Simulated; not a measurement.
Single-point calculation, with input and output: SiH₂Cl₂

System: SiH₂Cl₂.
Method: RHF-CCSD(T), frozen core/def2-TZVPP.

The geometry comes from this level: PBE0-D4/def2-TZVP.

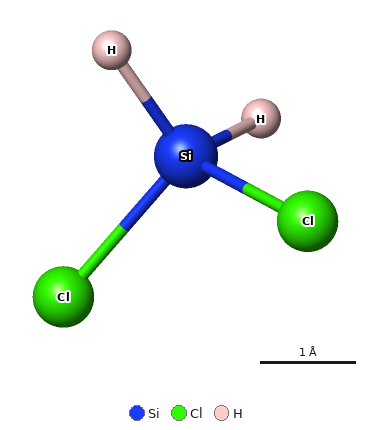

**Figure 1.** The structure (ball-and-stick view, seen at a tilt). Bond lengths as drawn: Cl–Si 2.04 Å and H–Si 1.48 Å.

## Input file
```yaml
crystal:
  periodic: [false, false, false]
  atoms:
    - {symbol: Si, position_ang: [-0.729538, -0.080731, 0.396752]}
    - {symbol: Cl, position_ang: [0.020438, -1.353897, -1.010159]}
    - {symbol: Cl, position_ang: [-2.542419, -0.748916, 1.052317]}
    - {symbol: H, position_ang: [-0.915801, 1.244965, -0.223574]}
    - {symbol: H, position_ang: [0.199796, -0.049271, 1.542315]}
basis:
  gaussian: {orbitals: def2-TZVPP}
correlation: {method: ccsd_t}
```

Run on 4 threads of Arm Neoverse V1, 23 GiB of memory available, shared host.

Launched with:
```bash
dft run in.yaml --threads 4 --pin off --events-out ev --progress --plain --max-ram 9574MiB
```

## Log
```
Functional definition: HF
  name "HF"
  cite "Fock, Z. Phys. 61, 126 (1930) doi:10.1007/BF01340294"
  parent pbe
  exchange = exact_x
  correlation = 0
895 factors; integrals over basis functions are off by at most 8.3e-4 eV
mean field evaluation 1: about -32903.8263 eV, gradient 1.6e1 eV
mean field evaluation 2: about -32904.0199 eV, gradient 1.7e1 eV
mean field evaluation 4: about -32905.0277 eV, gradient 2.0e0 eV
mean field evaluation 8: about -32905.0494 eV, gradient 1.0e-1 eV
mean field evaluation 16: about -32904.6181 eV, gradient 7.7e0 eV
mean field -32905.04945035 eV, -1209.2382634568 hartree, gradient 3.6e-6 eV, S^2 0.000000; 0 other end points of the search recorded, 0 dependent functions left out
15 core orbitals not correlated: weight in the atoms' cores, before any rotation towards them, 1.000 or more for the frozen orbitals, at most 0.000 for the correlated occupied ones
reference -32905.04945035 eV, -1209.2382634568 hartree; 10, 10 occupied and 129, 129 virtual orbitals, 895 factors
second order -13.60628062 eV of doubles, -0.00000000 eV of singles
cycle   1  -14.47395507 eV  change   -8.7e-1 eV  update   7.1e-2
cycle   2  -14.81043348 eV  change   -3.4e-1 eV  update   2.0e-2
cycle   3  -14.85353792 eV  change   -4.3e-2 eV  update   8.0e-3
cycle   4  -14.84783436 eV  change    5.7e-3 eV  update   1.9e-3
cycle   5  -14.84739848 eV  change    4.4e-4 eV  update   6.0e-4
cycle   6  -14.84734869 eV  change    5.0e-5 eV  update   1.7e-4
cycle   7  -14.84731739 eV  change    3.1e-5 eV  update   5.3e-5
cycle   8  -14.84733076 eV  change   -1.3e-5 eV  update   1.6e-5
```

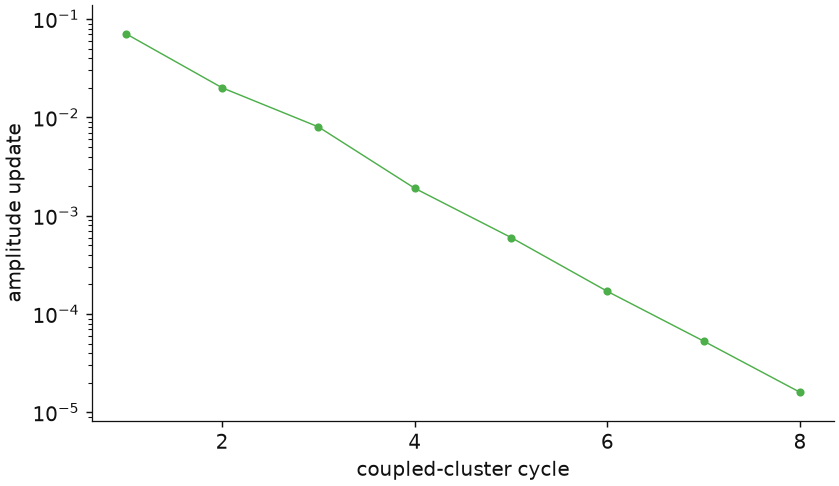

**Figure 2.** Convergence of the coupled-cluster equations: amplitude update against the coupled-cluster cycle. The residual falls at every step.

```
perturbative correction -0.59987668 eV, -0.0220450613 hartree
Total energy: -32920.49665778 eV, -1209.8059378595 hartree
```

## Key numbers

```tsv
quantity	value
outcome	converged
total energy	−32920.4967 eV
mean-field energy	−32905.0495 eV
CCSD correlation	−14.8473 eV
(T) correction	−0.5999 eV
T1 diagnostic	0.008
SCF solution under orbital rotations	stable
wall time	3.7 s (CPU time 14 s)
peak memory	0.68 GiB
```
